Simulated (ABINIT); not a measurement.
# The band structure of BaZrO₃

BaZrO₃ (space group Pm3̄m, No. 221), a = 4.191 Å. The plot shows bands taken from a PBE calculation by ABINIT (a plane-wave cutoff of 980 eV). Dots are the computed points. Zero is the top of the valence band.

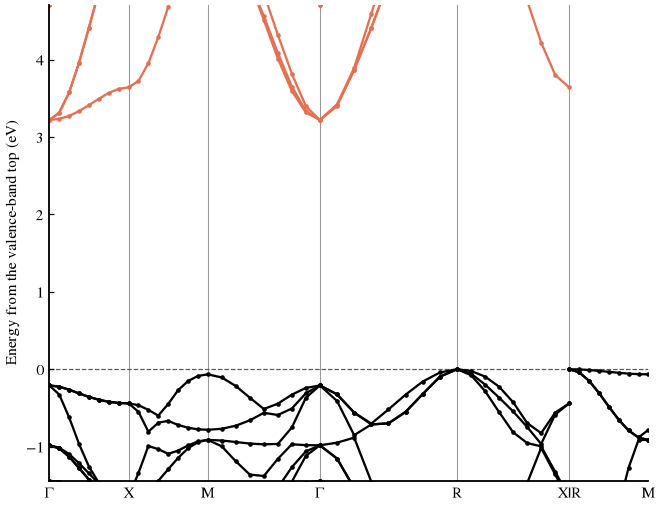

## Questions

1. Where on the path is the highest filled state?
2. Where is the bottom of the conduction band?
3. Is the gap on this path direct, and how large is it?

## Answers

1. At R.
2. At Γ.
3. Indirect, 3.22 eV; the smallest vertical gap is 3.43 eV.

PBE as a rule gives too small a gap, so the measured one is probably larger. The run leaves out spin–orbit coupling, which splits some of these bands by up to a few tenths of an eV.

Wall times in the study that this comes from, which may hold more runs than are used here (ABINIT, PBE, BaZrO3, 5 atoms, cutoff 36 Ha), all on 1 thread of Arm Neoverse V1, shared host:

| run | k-mesh | wall time |
| --- | --- | --- |
| SCF | 6×6×6 | 1.8 min |
| bands | – | 2.6 min |

Each time is that of one step. Some steps read the files of earlier runs, which need not all be listed here.
